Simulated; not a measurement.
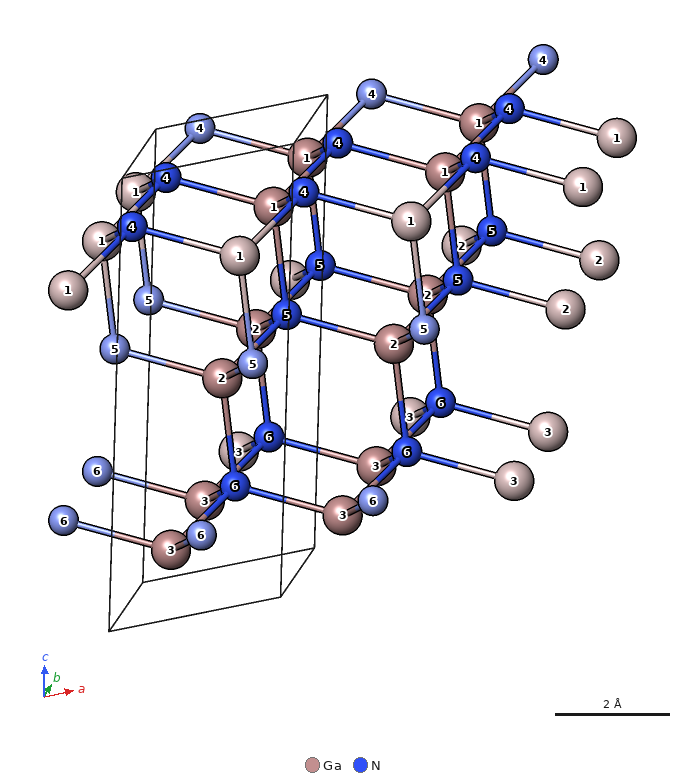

Fig. 1: The structure (ball-and-stick view of the cell of the calculation, set on other vectors, repeated 2 × 2 × 1, seen slightly off an axis; neighbours outside the cell are drawn fainter; atoms are numbered from 1 in the order of the input). An atom can appear more than once, as a periodic image. Near neighbours in the periodic cell (some may lie outside the picture): Ga has 4 N at 1.97 Å; Ga has 3 N at 1.97 Å; N has 3 Ga at 1.97 Å; N has 4 Ga at 1.97 Å.

## GaN: single-point calculation

GaN (6 atoms in the cell), computed with DFT PBE, scalar-relativistic, plane waves, PAW, PAW set soft_1, no spin polarisation.

The structure derives from a Materials Project entry. Figures and captions count atoms from 1; the log counts them from 0 in places.

### Input file
```yaml
crystal:
  lattice:
    - [2.2743528157, -2.2743528157, 0.0]
    - [2.2743528157, 0.0, -2.2743528157]
    - [7.3284701839, 3.2851762893, 3.0324704209]
  atoms:
    - { symbol: Ga, position: [0.5601666667, -0.5278, 0.7917] }
    - { symbol: Ga, position: [0.0786851852, 0.0277555556, 0.4583666667] }
    - { symbol: Ga, position: [0.5972037037, 0.5833111111, 0.1250333333] }
    - { symbol: "N", position: [0.180537037, 0.0833111111, 0.8750333333] }
    - { symbol: "N", position: [0.6990555556, -0.3611333333, 0.5417] }
    - { symbol: "N", position: [0.2175740741, 0.1944222222, 0.2083666667] }
basis:
  ecutwfc: 520.0
kpoints:
  mp_grid: { grid: [10, 10, 4] }
hamiltonian:
  xc: pbe
  pseudopotentials: { kind: paw, paw: { folder: soft_1 } }
scf:
  occupations: { method: gaussian, width: 0.05 }
output:
  forces: true
  stress: true
  eigenvalues: true
  write_density: true
  write_potential: true
  elf: true
  volumetric_format: npy
```

Run on 2 threads of Arm Neoverse V1, 24 GiB of memory available, shared host.

Run as:
```bash
dft run input.yaml --threads 2 --pin off --max-ram 4096MiB --backend cpu --events-out ev --progress --plain --runs-dir out
```

### Log
```
Engine: dft, aarch64-unknown-linux-gnu
Pseudopotentials: kind: paw
Pseudopotential: Ga, paw, valence charge 13, recommended cutoff 420 eV (normal), [file]
Pseudopotential: N, paw, valence charge 5, recommended cutoff 420 eV (normal), [file]
Functional definition: PBE
  parameter kappa = 0.804
  parameter beta = 0.06672455060314922
  exchange = pbe_x(kappa = kappa, mu = beta*pi^2/3)
  correlation = pbe_c(beta = beta)
Crystal: 6 atoms, lattice volume = 70.587 Å³
Basis set: ecut = 520 eV, 1869 PW (Γ), exchange–correlation on 48×48×128 points (8 copies of the dense FFT grid, shifted against one another)
Bands: 33, of which v1, the nominal top of the filled ones, is band 27 counted from 1 (26 counted from 0)
Symmetry: 1 space group operations
Space group: P1 (ITA 1), of the structure as read, at distance tolerance 4.1e-5 Å
k-points: 204 of 400 (time reversal used)
Non-local potential: Ga, projectors of the file, l = 0: 2, l = 1: 2, l = 2: 3, l = 3: 1
Non-local potential: N, projectors of the file, l = 0: 2, l = 1: 2, l = 2: 1
PAW form: soft (Blöchl's): semilocal exchange-correlation on the pseudo side does not see the compensation charge
PAW one-centre angular grid: Ga, 590 points (default); XC on 64 Gauss nodes
PAW one-centre angular grid: N, 110 points (default); XC on 64 Gauss nodes
Initial density: superposition of atomic densities (chi_scale 0.1, normalization cell, long waves kept (reshape's long-wave potential 0.00 eV rms))
Initial wavefunctions: pseudopotential atomic-orbital guess
Functional: x = pbe(κ = 0.804, μ = 0.2195149727645171), c = pbe(β = 0.06672455060314922)
SCF iter   1: F=—  HF=-12504.510681 eV  |F-HF|=—  |Δ(HF+E_count)|=         —  Δρ=1.07e-1  dr2=7.08e0  ethr=3.10e-3  ⟨swp⟩=5.5  Hψ=24194  notcnv=0  defer=11
preconditioner: auto → Resta (q_TF=auto, 2.609 Å⁻¹)  ε∞=4.9  [insulator: Δε(μ)=1.748 eV  Ē_g=16.384 eV  σ=0.050 eV  W_gap=1.00  n_scr=26 (ndim 8)  ℏωp=32.5 eV  f_vac=0.000  D(μ)=0.00/eV (n_scr^D=0)  ε∞_Penn≈4.9]
SCF iter   2: F=—  HF=-12503.023297 eV  |F-HF|=—  |Δ(HF+E_count)|=    1.49e0  Δρ=5.19e-2  dr2=1.58e0  ethr=3.10e-3  ⟨swp⟩=2.3  Hψ=11967  notcnv=0  defer=300
SCF iter   3: F=—  HF=-12502.641384 eV  |F-HF|=—  |Δ(HF+E_count)|=   3.82e-1  Δρ=1.06e-2  dr2=5.76e-2  ethr=2.93e-3  ⟨swp⟩=2.0  Hψ=9155  notcnv=0  defer=300
SCF iter   4: F=—  HF=-12502.638597 eV  |F-HF|=—  |Δ(HF+E_count)|=   2.79e-3  Δρ=4.85e-3  dr2=1.06e-2  ethr=1.07e-4  ⟨swp⟩=2.0  Hψ=14700  notcnv=0  defer=321
SCF iter   5: F=—  HF=-12502.632620 eV  |F-HF|=—  |Δ(HF+E_count)|=   5.98e-3  Δρ=1.64e-3  dr2=1.72e-3  ethr=1.96e-5  ⟨swp⟩=2.0  Hψ=12787  notcnv=0  defer=321
SCF iter   6: F=—  HF=-12502.633760 eV  |F-HF|=—  |Δ(HF+E_count)|=   1.14e-3  Δρ=2.19e-4  dr2=3.26e-5  ethr=3.18e-6  ⟨swp⟩=2.4  Hψ=11508  notcnv=0  defer=321
SCF iter   7: F=—  HF=-12502.633793 eV  |F-HF|=—  |Δ(HF+E_count)|=   3.23e-5  Δρ=1.07e-4  dr2=6.28e-6  ethr=6.03e-8  ⟨swp⟩=2.0  Hψ=11899  notcnv=0  defer=321
SCF iter   8: F=—  HF=-12502.633792 eV  |F-HF|=—  |Δ(HF+E_count)|=   3.14e-7  Δρ=5.32e-5  dr2=1.80e-6  ethr=1.16e-8  ⟨swp⟩=2.0  Hψ=11917  notcnv=0  defer=321
SCF iter   9: F=—  HF=-12502.633793 eV  |F-HF|=—  |Δ(HF+E_count)|=   1.55e-7  Δρ=1.47e-5  dr2=1.85e-7  ethr=3.34e-9  ⟨swp⟩=2.0  Hψ=11820  notcnv=0  defer=321
SCF iter  10: F=-12502.633793 eV  HF=-12502.633793 eV  |F-HF|=1.53e-9  |Δ(HF+E_count)|=   6.42e-8  Δρ=3.47e-6  dr2=1.04e-8  ethr=1.85e-10  ⟨swp⟩=12.4  Hψ=45947  notcnv=0
SCF 1 converged in 10 iterations: F = -12502.633793 eV  dr2 = 1.04e-8
  greatest PAW one-centre occupation: 0.995 electrons in one spin orbital (limit 2), on the Ga atom at site 2 (counted from 0), in its partial waves of l = 2
```

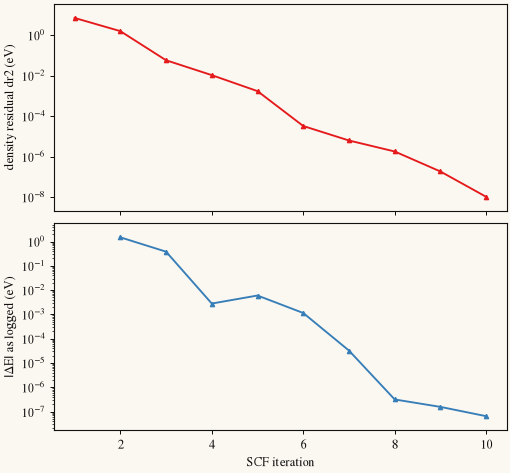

Fig. 2: Convergence of the self-consistent field: density residual dr2 and size of the energy change against the SCF iteration. The residual falls at every step.

```
SCF converged after 10 iterations
Free energy (F): -12502.633793 eV
Harris-Foulkes:  -12502.633793 eV  (|F-HF|=1.53e-9)
Internal energy: -12502.633793 eV  (E = F + TS)
E sigma→0 (E₀):  -12502.633793 eV
Fermi energy:    9.986850 eV
--- Per-component energies (eV) ---
  E_band       = -38.387261
  E_kinetic    = 715.787038
  E_local      = -4249.698478  (includes V_loc(G=0)·N_el)
  E_nonlocal   = -163.372672
  E_hartree    = 2678.626492
  E_xc         = -364.724759
  E_vxc        = -389.842343  (∫ρ·V_xc dr)
  E_paw        = -6373.622710  (= ΣΔE_a)
  E_vpaw       = -1308.514450  (= ΣTr[D̂ρ^β])
  E_aug_tail   = -0.000061  (compensation charges beyond the density's cutoff)
  E_ewald      = -4745.628643
  E_smearing   = -0.000000  (= −TS)
  E_closure    = 0.000000  (closes the sum)
  Σ components = -12502.633793   (vs F -12502.633793, Δ=0.00e0)
--- Forces (eV/Å), atoms counted from 1 ---
  atom   1  Ga    -0.16719385     0.15153472     0.02133811
  atom   2  Ga     0.26007695     0.23328233     0.22881094
  atom   3  Ga    -0.35614104     0.21192263    -0.26571689
  atom   4  N      0.51840216    -0.09496933     0.45238188
  atom   5  N     -0.22122628    -0.27662657    -0.23787163
  atom   6  N     -0.03392325    -0.22515300    -0.19894970
  max |Σ_I F_I| component: 9.22e-6 eV/Å
--- Stress (GPa, compression-positive) ---
       -0.852582       2.429763      -0.521026
        2.429763      -2.856555       3.365430
       -0.521026       3.365430      -3.731258
  P = ⅓ Tr σ = -2.4801 GPa (-24.801 kbar)
--- Band table (eV; the first three rows and the last of 204) ---
  k-point 0: bands = ["-6.5275", "-5.8794", "-5.3370", "-4.7209", "-4.6929", "-4.5674", "-4.5505", "-4.5442", "-4.2114", "-4.2092", "-3.9945", "-3.9919", "-3.9405", "-3.9359", "-3.7216", "-3.7165", "-3.7124", "-3.2264", "3.7779", "4.5155", "8.2820", "8.3378", "8.7548", "8.8128", "9.2098", "9.3703", "9.5227", "10.4510", "13.2945", "13.5242", "16.8098", "17.7483", "18.6402"]
  k-point 1: bands = ["-6.4799", "-5.9396", "-5.3395", "-4.7209", "-4.6931", "-4.5707", "-4.5512", "-4.5445", "-4.2111", "-4.2096", "-3.9931", "-3.9913", "-3.9424", "-3.9367", "-3.8815", "-3.7208", "-3.7162", "-2.9686", "3.0237", "5.5723", "8.2949", "8.3121", "8.5554", "8.7704", "8.8033", "9.2472", "9.3498", "11.2727", "12.9965", "13.5571", "16.9194", "17.8853", "18.5626"]
  k-point 2: bands = ["-6.4183", "-6.0145", "-5.3418", "-4.7209", "-4.6932", "-4.5745", "-4.5518", "-4.5446", "-4.2107", "-4.2100", "-3.9919", "-3.9906", "-3.9822", "-3.9429", "-3.9371", "-3.7206", "-3.7162", "-2.7746", "2.6153", "6.7177", "7.4471", "8.2912", "8.3118", "8.7295", "8.8510", "9.2737", "9.3238", "12.1099", "12.4176", "13.5644", "17.0352", "18.1546", "18.4936"]
  k-point 203: bands = ["-5.9776", "-5.5592", "-5.0532", "-4.6820", "-4.6422", "-4.5904", "-4.4377", "-4.2234", "-4.0941", "-4.0927", "-3.9293", "-3.9034", "-3.8202", "-3.8022", "-3.6736", "-2.8673", "-2.4596", "-2.1284", "2.6486", "3.1427", "3.3934", "6.6490", "6.7146", "6.8321", "7.1735", "8.1693", "8.3138", "12.3926", "13.0153", "14.5954", "15.7825", "16.4297", "17.7589"]
```

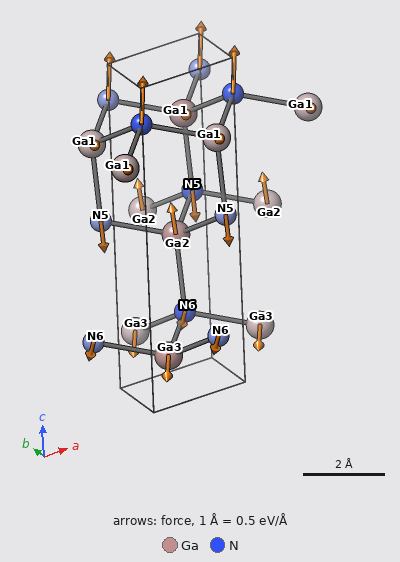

Fig. 3: Forces on the atoms as orange arrows (ball-and-stick view of the cell of the calculation, set on other vectors, seen slightly off an axis; neighbours outside the cell are drawn fainter; atoms are numbered from 1 in the order of the input). The largest act on N4 (0.69 eV/Å); Ga3 (0.49 eV/Å); N5 (0.43 eV/Å); Ga2 (0.42 eV/Å), among others. The geometry is not a stationary point of this energy.

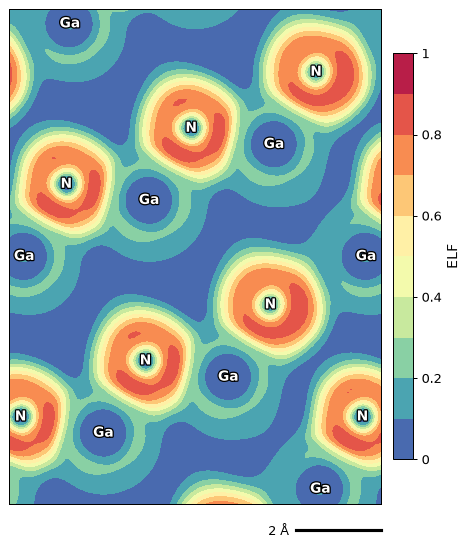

Fig. 4: Electron localisation function on the (11̄0) plane of the conventional cell. Ga–N (1.97 Å): the ELF is about 0.45 at the midpoint. The fields are those of the smooth PAW valence density.

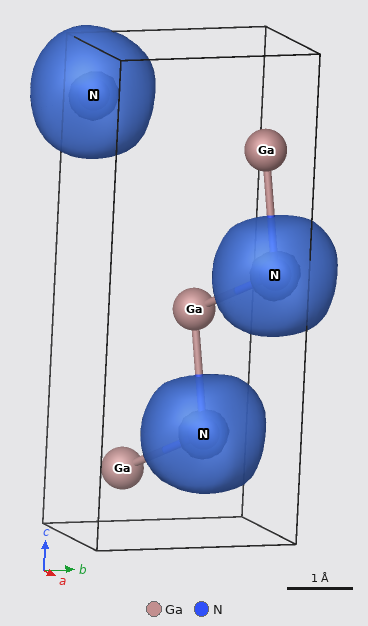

Fig. 5: Isosurface of the electron localisation function at 0.6 (blue), seen slightly off an axis. Core shells and regions of very low density are left out. Sticks mark near contacts. The outline is the cell set on symmetry axes. Values along the shortest contacts: Ga–N (1.97 Å): the ELF is about 0.45 at the midpoint.

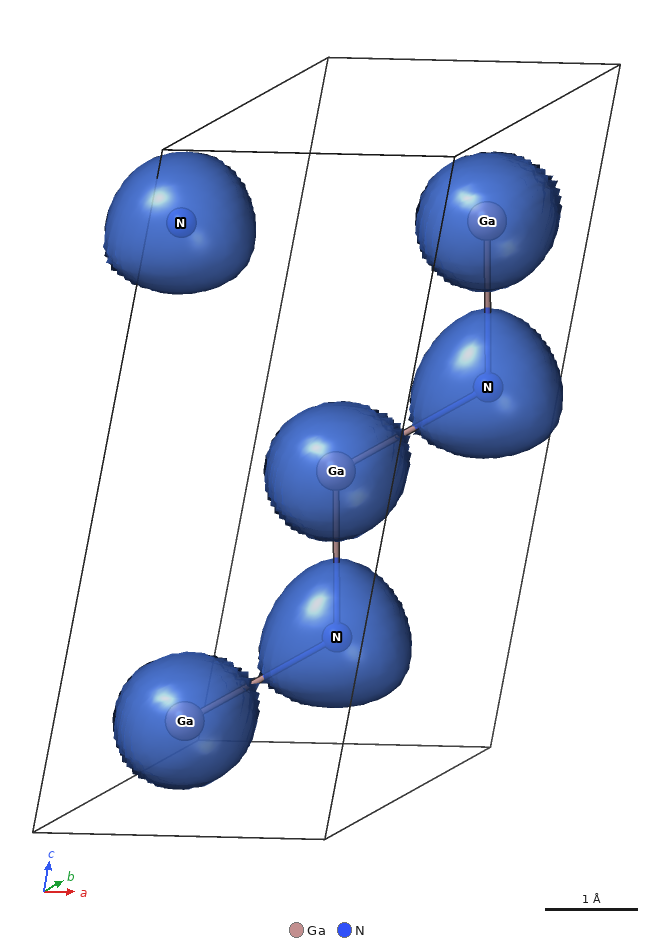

Fig. 6: Isosurface of the valence electron density at 0.8 e/Å³ (blue), seen at an oblique angle. Sticks mark near contacts. The outline is the cell set on symmetry axes. At this value the density breaks into separate islands; it holds about 70 % of the electrons treated as valence (semicore included). It is pinched off along the Ga–N (1.97 Å) contacts. On the grid the lowest density along these lines, outside the cores, is 0.68 e/Å³ (Ga–N, 1.97 Å).

### Results in brief

- outcome: converged
- space group (tolerance 0.01 Å): P1 (1)
- electrons treated: 54
- free energy: −12502.6338 eV
- Fermi energy: 9.987 eV
- gap on the k-point mesh: 0.93 eV
- pressure: −2.48 GPa
- largest force (length of the vector): 0.695 eV/Å
- wall time: 47 s (CPU time 93 s)
- peak memory: 0.68 GiB
